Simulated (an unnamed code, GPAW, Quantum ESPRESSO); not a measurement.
# Monolayer H-WS2: surface electronic structure

Aim: the bands that angle-resolved photoemission would see on monolayer H-WS2, and the vacuum level. Spin–orbit coupling is left out of the bands unless a step names it.

From the literature, measured:
- Band energy, valence band maximum at K, binding energy below Fermi level: 1.59 eV (nanoARPES, EDC fit; CVD island on bilayer graphene/SiC, n-type; 300 K; Relative to Fermi level, so depends on substrate and doping; peak positions vary up to 70 meV on the same substrate). “Nanoscale mapping of quasiparticle band alignment”, 2019, pmc:6650412.
- Band energy, conduction band minimum at K against Fermi level: 0.78 eV (time-resolved ARPES; singly-oriented epitaxial single layer on Au(111), photoexcited; 300 K; Relative to Fermi level set by Au(111) substrate; transiently populated band after photoexcitation; 390 meV resolution.). “Larger than 80\,% Valley Polarization of Free Carriers in Singly-Oriented Single Layer WS2 on Au(111)”, 2019, arxiv:1907.10553.
- Band energy, valence band top at K above that at Gamma, twist angle 43 deg: 0.34 eV (nano-ARPES; CVD monolayer flake 2 transferred onto epitaxial graphene; 70 K; Strained flake on graphene; this energy difference is strain sensitive and was used to determine the strain from DFT). “Strain and Spin-Orbit Coupling Engineering in Twisted WS2/Graphene Heterobilayer”, 2021, pmc:8625993.

Main program and level: unnamed code, Quantum ESPRESSO 7.5 and GPAW 26.7.0; DFT, PBEsol, plane-wave PAW, default files, scalar-relativistic, in the first sound run; inputs show where later runs differ.

## Step 1: The structure

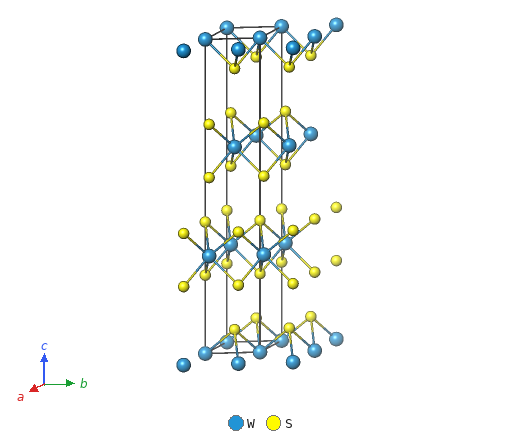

The cell as given, slightly off an axis (tungsten blue, sulfur yellow). 2×2×1 cells are drawn. This picture shows the conventional cell, with its axes. Bonds to atoms that aren't drawn are left out. Some periodic images of atoms are drawn too.

## Step 2: The crystal that the slab is cut from

The crystal itself, as given and without relaxation, is the reference for what the surface changes.

File input.yaml:

```yaml
crystal:
  lattice:
    - [1.579, 0.9116360751, 6.1633333333]
    - [-1.579, 0.9116360751, 6.1633333333]
    - [0.0, -1.8232721501, 6.1633333333]
  atoms:
    - { symbol: W, position: [0.0, 0.0, 0.0] }
    - { symbol: S, position: [0.581, 0.581, 0.581] }
    - { symbol: S, position: [0.7503, 0.7503, 0.7503] }
kpoints:
  mp_grid: { grid: [8, 8, 8] }
scf:
  occupations: { method: fermi_dirac, width: 0.02 }
  n_extra_bands: 4
hamiltonian:
  xc: pbesol
  pseudopotentials: { kind: paw }
output:
  forces: true
  stress: true
```

On the command line:

```sh
> dft run input.yaml --threads 8 --pin off --max-ram 14336MiB --backend cpu --events-out ev --progress --plain --runs-dir out
```

Numbers of over 12 decimals in the logs are rounded to 6 here.

Log:

```text
basis.fft_grid_basis auto: the FFT boxes are laid along the combinations [[1, 0, -1], [0, 1, -1], [0, 0, 1]] of the cell's own vectors, 3.158, 3.158 and 6.427 Å long. The dense box has 24×24×45 points. Along the cell's own vectors, as sized, it would have 45×45×45, 3.52 times as many. Of the 6 symmetry operations that the crystal satisfies within crystal.symmetry.tolerance (time reversal apart; of a slab, those that  [...]
scf.n_extra_bands = 4 over 13 filled bands (N_el = 26.0): the run solves 17 bands
Engine: dft, aarch64-unknown-linux-gnu
Pseudopotentials: kind: paw
Pseudopotential: W, paw, valence charge 14, recommended cutoff 420 eV (normal), W.paw
Pseudopotential: S, paw, valence charge 6, recommended cutoff 420 eV (normal), S.paw
Functional definition: PBEsol
  exchange = pbesol_x
  correlation = pbesol_c
Crystal: 3 atoms, lattice volume = 53.232 Å³
Basis set: ecut = 420 eV, 1011 PW (Γ), FFT grids on a1−a3, a2−a3, a3, exchange–correlation on 48×48×90 points (8 copies of the dense FFT grid, shifted against one another)
Bands: 17, of which v1, the nominal top of the filled ones, is band 13 counted from 1 (12 counted from 0)
Symmetry: 6 space group operations
Space group: R3m (ITA 160), of the structure as read, at distance tolerance 3.8e-5 Å
k-points: 65 of 512 (time reversal used)
Non-local potential: W, projectors of the file, l = 0: 3, l = 1: 2, l = 2: 2, l = 3: 1
Non-local potential: S, projectors of the file, l = 0: 2, l = 1: 2, l = 2: 2
PAW form: soft (Blöchl's): semilocal exchange-correlation on the pseudo side does not see the compensation charge
PAW frozen core: W, regenerated for the run's functional, and the local potential with it (the file was generated under x = pbe(κ = 0.804, μ = 0.219515), c = pbe(β = 0.066725))
PAW frozen core: S, regenerated for the run's functional, and the local potential with it (the file was generated under x = pbe(κ = 0.804, μ = 0.219515), c = pbe(β = 0.066725))
PAW one-centre angular grid: W, 590 points (default); XC on 64 Gauss nodes
PAW one-centre angular grid: S, 110 points (default); XC on 64 Gauss nodes
Initial density: superposition of atomic densities (neutral atoms: chi_scale 0, normalization atom), corrected by the library's trained network
Initial wavefunctions: pseudopotential atomic-orbital guess
Functional: x = pbesol(κ = 0.804, μ = 0.123457), c = pbesol(β = 0.046)
SCF iter   1: F=—  HF=-12029.071667 eV  |F-HF|=—  |Δ(HF+E_count)|=         —  Δρ=8.30e-3  dr2=5.80e-2  ethr=1.77e-3  ⟨swp⟩=6.0  Hψ=6596  notcnv=0
preconditioner: auto → none  [insulator: Δε(μ)=1.112 eV  Ē_g=8.788 eV  σ=0.020 eV  W_gap=1.00  n_scr=16 (ndim 8)  ℏωp=21.6 eV  f_vac=0.015  D(μ)=0.00/eV (n_scr^D=0)  ε∞_Penn≈7.0]
SCF iter   2: F=—  HF=-12029.090310 eV  |F-HF|=—  |Δ(HF+E_count)|=   1.86e-2  Δρ=9.32e-3  dr2=1.60e-1  ethr=2.23e-4  ⟨swp⟩=3.4  Hψ=2616  notcnv=0  recentre
SCF iter   3: F=—  HF=-12029.064738 eV  |F-HF|=—  |Δ(HF+E_count)|=   2.56e-2  Δρ=3.61e-3  dr2=5.85e-3  ethr=2.23e-4  ⟨swp⟩=3.0  Hψ=1969  notcnv=0
SCF iter   4: F=—  HF=-12029.065754 eV  |F-HF|=—  |Δ(HF+E_count)|=   1.02e-3  Δρ=1.03e-3  dr2=1.87e-4  ethr=2.25e-5  ⟨swp⟩=2.3  Hψ=1977  notcnv=0
SCF iter   5: F=—  HF=-12029.066000 eV  |F-HF|=—  |Δ(HF+E_count)|=   2.46e-4  Δρ=2.52e-4  dr2=3.72e-5  ethr=7.17e-7  ⟨swp⟩=2.0  Hψ=1590  notcnv=0
SCF iter   6: F=—  HF=-12029.065997 eV  |F-HF|=—  |Δ(HF+E_count)|=   3.12e-6  Δρ=1.19e-4  dr2=1.37e-5  ethr=1.43e-7  ⟨swp⟩=2.0  Hψ=1613  notcnv=0
SCF iter   7: F=—  HF=-12029.065997 eV  |F-HF|=—  |Δ(HF+E_count)|=   1.95e-7  Δρ=4.79e-5  dr2=1.93e-6  ethr=5.26e-8  ⟨swp⟩=1.7  Hψ=1369  notcnv=0
SCF iter   8: F=-12029.065997 eV  HF=-12029.065997 eV  |F-HF|=8.07e-9  |Δ(HF+E_count)|=   2.03e-7  Δρ=9.47e-6  dr2=4.75e-8  ethr=3.85e-10  ⟨swp⟩=4.2  Hψ=4969  notcnv=0
SCF 1 converged in 8 iterations: F = -12029.065997 eV  dr2 = 4.75e-8
  greatest PAW one-centre occupation: 1.000 electrons in one spin orbital (limit 2), on the W atom at site 0 (counted from 0), in its partial waves of l = 0
SCF converged after 8 iterations
Free energy (F): -12029.065997 eV
Harris-Foulkes:  -12029.065997 eV  (|F-HF|=8.07e-9)
Internal energy: -12029.065997 eV  (E = F + TS)
E sigma→0 (E₀):  -12029.065997 eV
Fermi energy:    12.190336 eV
--- Per-component energies (eV) ---
  E_band       = -189.025363
  E_kinetic    = 666.616097
  E_local      = -1759.401853  (includes V_loc(G=0)·N_el)
  E_nonlocal   = 60.346277
  E_hartree    = 697.892550
  E_xc         = -458.678435
  E_vxc        = -414.970355  (∫ρ·V_xc dr)
  E_paw        = -9604.506800  (= ΣΔE_a)
  E_vpaw       = -137.399995  (= ΣTr[D̂ρ^β])
  E_aug_tail   = -0.000066  (compensation charges beyond the density's cutoff)
  E_ewald      = -1631.679458
  E_core_change = 0.345691  (= ΣΔE_core)
  E_smearing   = -0.000000  (= −TS)
  E_closure    = -0.000000  (closes the sum)
  Σ components = -12029.065997   (vs F -12029.065997, Δ=0.00e0)
--- Forces (eV/Å), atoms counted from 1 ---
  atom   1  W      0.00000000    -0.00000000    -0.59957943
  atom   2  S      0.00000000     0.00000000     0.36845456
  atom   3  S      0.00000000     0.00000000     0.23128213
  max |Σ_I F_I| component: 1.57e-4 eV/Å
--- Stress (GPa, compression-positive) ---
       -0.971540       0.000000      -0.000000
        0.000000      -0.971540       0.000000
        0.000000       0.000000       0.067178
  P = ⅓ Tr σ = -0.6253 GPa (-6.253 kbar)
```

Run time: 0.91 s. Hardware: 8 threads of Arm Neoverse V2, shared host; peak memory 0.42 GiB; 5.4 s of CPU time.

Numbers from this step:

- free energy: -12029.0660 eV
- Fermi energy: 12.19 eV
- gap by band count: 1.121 eV
- symmetry operations: 6
- pressure: -0.6253 GPa

The largest force, 0.60 eV/Å, shows that the atoms would still move at this level, mesh and basis.

## Step 3: Relaxing the atoms

System of this step: WS2. The cell holds 3 atoms: 2 S and 1 W. Its edges and angles: a = 3.158 Å, b = 3.158 Å, c = 18.130 Å, α = 90.0°, β = 90.0°, γ = 120.0°. It derives from WS2. How the cell was made: sheets cut from a layered crystal; 1 sheet. Regions: L1, 1 atom (1 S); L2, 1 atom (1 W); L3, 1 atom (1 S). Vacuum lies along c.

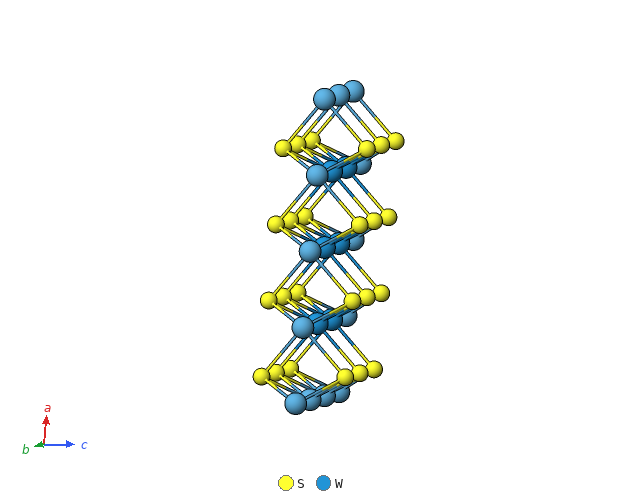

The cell of this step (sulfur yellow, tungsten blue). 3×2×1 cells are drawn. Some periodic images of atoms are drawn too.

The cut or typed positions aren't at rest, and spectra shift with geometry, so the relaxation comes first. A dispersion term is on.

File input.yaml:

```yaml
crystal:
  lattice:
    - [3.158, 0.0, 0.0]
    - [-1.579, 2.734908225, 0.0]
    - [0.0, 0.0, 18.130357]
  atoms:
    - { symbol: S, position: [0.0, 0.0, 0.586329161] }
    - { symbol: W, position: [0.666666667, 0.333333333, 0.498963166] }
    - { symbol: S, position: [0.0, 0.0, 0.413670839] }
kpoints:
  mp_grid: { grid: [12, 12, 1] }
scf:
  occupations: { method: fermi_dirac, width: 0.02 }
  n_extra_bands: 8
hamiltonian:
  xc: pbesol
  pseudopotentials: { kind: paw }
  dispersion: d3bj
output:
  forces: true
  write_potential: true
  volumetric_format: []
relax:
  f_tol: 0.03
  max_steps: 45
  cell: { fix: [c, alpha, beta] }
```

Log:

```text
[...]
Crystal: 3 atoms, lattice volume = 156.589 Å³
Basis set: ecut = 420 eV, 3025 PW (Γ), exchange–correlation on 48×48×250 points (8 copies of the dense FFT grid, shifted against one another)
Bands: 21, of which v1, the nominal top of the filled ones, is band 13 counted from 1 (12 counted from 0)
Symmetry: 6 space group operations
[...]
k-points: 19 of 144 (time reversal used)
[...]
SCF iter   1: F=—  HF=-12029.800042 eV  |F-HF|=—  |Δ(HF+E_count)|=         —  Δρ=5.49e-3  dr2=1.10e-1  ethr=1.77e-3  ⟨swp⟩=9.3  Hψ=2774  notcnv=0
[...]
SCF iter   9: F=-12029.789937 eV  HF=-12029.789937 eV  |F-HF|=1.56e-9  |Δ(HF+E_count)|=   7.84e-8  Δρ=2.10e-6  dr2=9.13e-9  ethr=3.85e-10  ⟨swp⟩=12.4  Hψ=2823  notcnv=0
SCF 1 converged in 9 iterations: F = -12029.789937 eV  dr2 = 9.13e-9
[...]
relax step   1: F+E_penalty+E_count = -12029.78993700 eV  Δ(F+E_penalty+E_count) = +0.000e0 eV  max|allowed force component| = 6.211e-1 eV/Å  Δτ_max = 0.0000 Å  P = -0.931 GPa  Ω = 156.589 Å³  fix = [c, alpha, beta]  reactions: c -0.349 GPa  (9 SCF iters, dr2 threshold 1.00e-7 eV, accepted)
Crystal: 3 atoms, lattice volume = 150.644 Å³
Basis set: ecut = 420 eV, 2953 PW (Γ), exchange–correlation on 48×48×250 points (8 copies of the dense FFT grid, shifted against one another)
[...]
iter 1 solved again at ethr=7.01e-5 eV; its pass at ethr=3.10e-3 eV (dr2=1.82e-2 eV) is discarded
[...]
SCF iter   8: F=-12029.800199 eV  HF=-12029.800199 eV  |F-HF|=5.27e-9  |Δ(HF+E_count)|=   3.28e-8  Δρ=3.59e-6  dr2=1.51e-8  ethr=1.15e-9  ⟨swp⟩=12.5  Hψ=2840  notcnv=0
SCF 2 converged in 8 iterations: F = -12029.800199 eV  dr2 = 1.51e-8
relax step   2: F+E_penalty+E_count = -12029.80019934 eV  Δ(F+E_penalty+E_count) = -1.026e-2 eV  max|allowed force component| = 2.240e-1 eV/Å  Δτ_max = 0.0313 Å  P = +0.361 GPa  Ω = 150.644 Å³  energy of the carried Pulay correction = +3.276e-4 eV  fix = [c, alpha, beta]  reactions: c -0.428 GPa  (8 SCF iters, dr2 threshold 3.00e-7 eV, accepted)
Crystal: 3 atoms, lattice volume = 153.250 Å³
Basis set: ecut = 420 eV, 2989 PW (Γ), exchange–correlation on 48×48×250 points (8 copies of the dense FFT grid, shifted against one another)
[...]
SCF iter   7: F=-12029.808499 eV  HF=-12029.808499 eV  |F-HF|=5.35e-8  |Δ(HF+E_count)|=   2.39e-7  Δρ=8.46e-6  dr2=9.88e-8  ethr=1.15e-9  ⟨swp⟩=10.8  Hψ=3056  notcnv=0
SCF 3 converged in 7 iterations: F = -12029.808499 eV  dr2 = 9.88e-8
relax step   3: F+E_penalty+E_count = -12029.80849914 eV  Δ(F+E_penalty+E_count) = -8.300e-3 eV  max|allowed force component| = 2.013e-2 eV/Å  Δτ_max = 0.0179 Å  P = -0.028 GPa  Ω = 153.250 Å³  energy of the carried Pulay correction = +1.824e-4 eV  fix = [c, alpha, beta]  reactions: c -0.029 GPa  (7 SCF iters, dr2 threshold 3.00e-7 eV, accepted)
[...]
SCF iter   1: F=—  HF=-12029.808441 eV  |F-HF|=—  |Δ(HF+E_count)|=         —  Δρ=2.34e-5  dr2=2.26e-7  ethr=9.71e-7  ⟨swp⟩=4.4  Hψ=4159  notcnv=0
eigensolver tolerance schedule: the retry pair's looser diagonalisation over-reported the residual by 1113.54 of it (diagonalisation noise at 0.54 of the residual, at the tolerance the schedule requests for it); recorded, not acted on — ethr = c·dr2/N_el stays at c = 1.0e-1
[...]
SCF iter   2: F=—  HF=-12029.808320 eV  |F-HF|=—  |Δ(HF+E_count)|=   1.21e-4  Δρ=1.24e-5  dr2=3.30e-7  ethr=8.71e-10  ⟨swp⟩=3.4  Hψ=822  notcnv=0
[...]
SCF iter   8: F=-12029.808320 eV  HF=-12029.808320 eV  |F-HF|=1.09e-11  |Δ(HF+E_count)|=  1.82e-12  Δρ=4.26e-8  dr2=6.32e-12  ethr=1.00e-12  ⟨swp⟩=8.2  Hψ=1942  notcnv=0
SCF 4 converged in 8 iterations: F = -12029.808320 eV  dr2 = 6.32e-12
relax step   4: F+E_penalty+E_count = -12029.80832009 eV  Δ(F+E_penalty+E_count) = +1.790e-4 eV  max|allowed force component| = 2.007e-2 eV/Å  Δτ_max = 0.0000 Å  P = -0.028 GPa  Ω = 153.250 Å³  fix = [c, alpha, beta]  reactions: c -0.029 GPa  stress off target by 2.79e-2 GPa on what of the cell is left free  SCF on the basis re-selected at this cell (its energy is not comparable with the rows above)  (8 SCF iters)
basis re-selected at this cell: Δ(F+E_penalty+E_count) = +1.790e-4 eV, ΔP = -0.000 GPa vs the last step (what re-selecting the basis moved, of the pressure what is left beyond the Pulay correction that the steps carried, after the strain that the cell walked since its last selection, with what the two solves' SCF thresholds leave and, on support functions, any second-order correction that the steps lacked; it is no m [...]
SCF converged after 8 iterations
Free energy (F): -12029.808320 eV
[...]
Internal energy: -12029.808320 eV  (E = F + TS)
E sigma→0 (E₀):  -12029.808320 eV
Fermi energy:    1.067397 eV
[...]
--- Forces (eV/Å), atoms counted from 1 ---
  atom   1  S      0.00000000    -0.00000000    -0.01523379
  atom   2  W      0.00000000     0.00000000     0.02006977
  atom   3  S     -0.00000000    -0.00000000    -0.00483602
  max |Σ_I F_I| component: 4.24e-8 eV/Å
--- Stress (GPa, compression-positive) ---
       -0.027870       0.000000       0.000000
       -0.000000      -0.027870       0.000000
       -0.000000       0.000000      -0.028763
  P = ⅓ Tr σ = -0.0282 GPa (-0.282 kbar)
--- Band table (eV; the first three rows and the last of 19) ---
  k-point 0: bands = [... 9 lower, -2.1795, -1.4359, -1.4359, -0.1288, 3.1279, 3.1279, 3.2870, 3.2870, ... 4 higher]
  k-point 1: bands = [... 9 lower, -2.5453, -1.6308, -1.2880, -0.1693, 2.9557, 3.0137, 3.1736, 3.3551, ... 4 higher]
  k-point 2: bands = [... 9 lower, -2.2774, -2.0819, -1.3210, -0.3951, 2.4606, 2.9320, 3.0142, 3.8686, ... 4 higher]
  k-point 18: bands = [... 9 lower, -3.8262, -3.2751, -2.3719, 0.0838, 2.1178, 3.3375, 4.2837, 5.9626, ... 4 higher]
--- Relaxed structure (3 steps of the walk, 3 accepted, 1 SCFs on fresh bases) ---
  F+E_penalty+E_count = -12029.80832009 eV   max|allowed force component| = 2.007e-2 eV/Å   (the final SCF, on the basis selected at the relaxed cell)
  cell:  # Å, volume = 153.2504 Å³
    - [3.124153, 0, 0]
    - [-1.562077, 2.705596, 0]
    - [0, 0, 18.130357]
  atoms:
    - { symbol: S, position: [-1.2306051131319335e-17, -2.4671622759395387e-17, 0.586399] }
    - { symbol: W, position: [0.666667, 0.333333, 0.499633] }
[...]
```

The job ended after 3.1 s (8 threads; peak memory 0.53 GiB).

The steps of the relaxation:

| step | energy less that of the first step (eV) | largest force component (eV/Å) | pressure (GPa) | volume (Å³) |
| --- | --- | --- | --- | --- |
| 1 | 0.0000 | 0.6211 | -0.93 | 156.59 |
| 2 | -0.0103 | 0.2240 | 0.36 | 150.64 |
| 3 | -0.0186 | 0.0201 | -0.03 | 153.25 |
| 4* | -0.0184 | 0.0201 | -0.03 | 153.25 |

Relaxation steps marked * repeat the geometry before them on a plane-wave basis chosen anew for their cell, so energy and pressure can jump there.

Forces are held to the 6 operations that the run works with; a distortion that breaks them can't arise in this run.

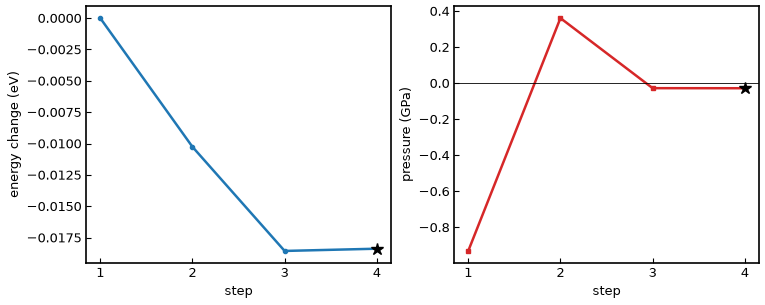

Energy and pressure along the relaxation. Stars mark steps on a basis chosen anew.

| cell as run | before | after | change |
| --- | --- | --- | --- |
| a (Å) | 3.158 | 3.124 | -1.1 % |
| b (Å) | 3.158 | 3.124 | -1.1 % |

The atoms that moved most (Å, along periodic axes as changes of fractional coordinates times the final cell, across vacuum about the mean position):

| atom | dx | dy | dz | length |
| --- | --- | --- | --- | --- |
| S3 | 0.000 | 0.000 | -0.013 | 0.013 |
| W2 | 0.000 | 0.000 | 0.012 | 0.012 |

The relaxed structure:

```xyz
3
Lattice="3.1242 0.0000 0.0000 -1.5621 2.7056 0.0000 0.0000 0.0000 18.1304" Properties=species:S:1:pos:R:3
S     0.0000    0.0000   10.6316
W     1.5621    0.9019    9.0585
S     0.0000    0.0000    7.4866
```

Numbers from this step:

```
free energy                                                         : -12029.8083 eV
Fermi energy                                                        : 1.067 eV
pressure                                                            : -0.02817 GPa
gap on the k-mesh                                                   : 1.990 eV
ionisation potential, upper face                                    : 5.713 eV
upper vacuum level less the lowest empty level (Kohn–Sham affinity) : 3.723 eV
ionisation potential, lower face                                    : 5.713 eV
```

The relaxation ends with a largest force component of 0.020 eV/Å.

[end of part 1 of 7]

[Logs are printed without paths, hosts, clocks, repeated set-up lines and the standing remarks that a program may print on its own settings, such as how far it seeks lower states.]

[Hosts, paths, dates, database ids (printed as entryN), source tags and the programs' standing remarks are cut or masked in the printed files.]

[Maps of the electrostatic potential energy from the unnamed code leave out the sawtooth potential of an applied field or a dipole correction, so their vacuum need not be flat; work functions include it.]
